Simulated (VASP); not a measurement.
# Infrared spectrum of CdSe from first principles

CdSe (space group F4̄3m, No. 216); a = 6.025 Å. Zone-centre modes computed with LDA in VASP (12 × 12 × 12 k-points), at the computed lattice constants. Each line is drawn with a width of 12 cm⁻¹, chosen for the plot; the lines are those of transverse modes, and the longitudinal ones of polar modes lie higher.

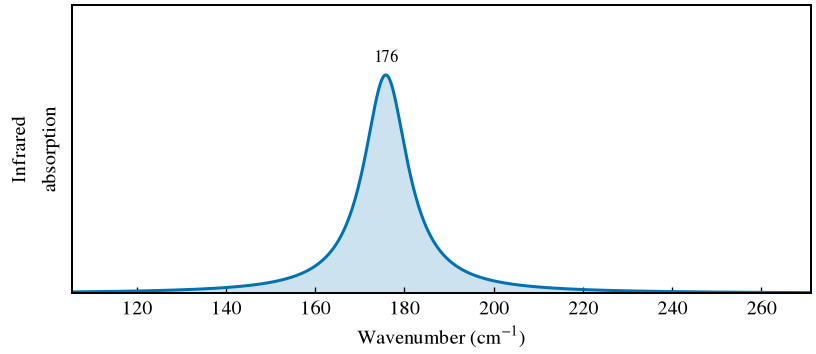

With two atoms in the primitive cell there are 3 optical modes. The two transverse ones lie at 175.8 cm⁻¹; the longitudinal one is lifted by its electric field.

Measured cost: 2 min on 4 MPI ranks of Intel Xeon 6975P-C (Granite Rapids), shared host (VASP, DFPT phonons and dielectric response, LDA, CdSe, 2 atoms, k-mesh 12×12×12, cutoff 500 eV).
